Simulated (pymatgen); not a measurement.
# Zn₃P₂: X-ray and neutron lines compared

Zn₃P₂ in the cubic space group Pn3̄m, with a = 5.680 Å. The two patterns below are simulations from the same structure, for Co Kα radiation (1.7903 Å) and neutrons of 1.5402 Å (without magnetic scattering). The axis Q = 4π sin θ/λ doesn’t depend on the wavelength, so lines of the same planes stand at the same place.

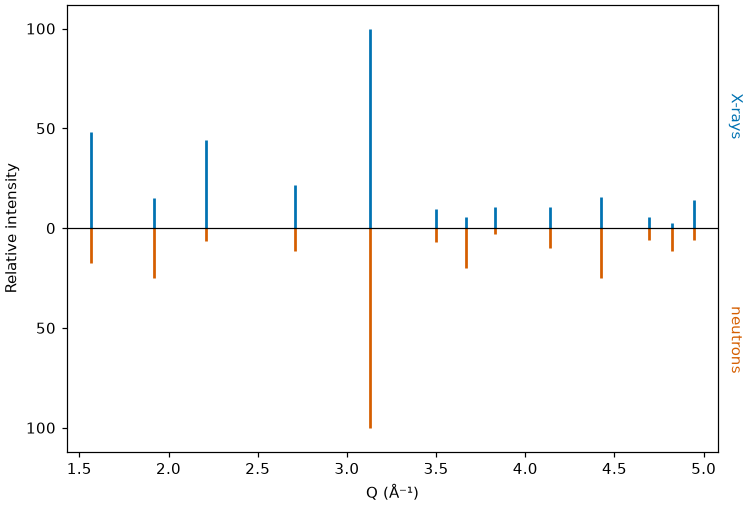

(220), at d = 2.008 Å, is the strongest line with both in the range shown. (200) goes from 44 % with X-rays to 6 % with neutrons. X-rays scatter from electrons, so Zn with 30 of them outweighs P with 15, and the atoms' scattering falls off towards high Q. Neutrons scatter from nuclei, without such a fall-off, and with scattering lengths that have nothing to do with the number of electrons: 5.7 fm for Zn and 5.1 fm for P. The X-ray pattern was computed with the atoms at rest, the neutron pattern with B factors of 0.6 to 0.9 Å². Both patterns are scaled to their strongest line in the range shown; lines under about 0.5 % are missing.

Run times and hardware (pymatgen, Zn3P2), all on 1 thread of Arm Neoverse V2, shared host:

| run | wall time |
| --- | --- |
| X-ray powder pattern | 1.3 s |
| neutron powder pattern | 1.4 s |
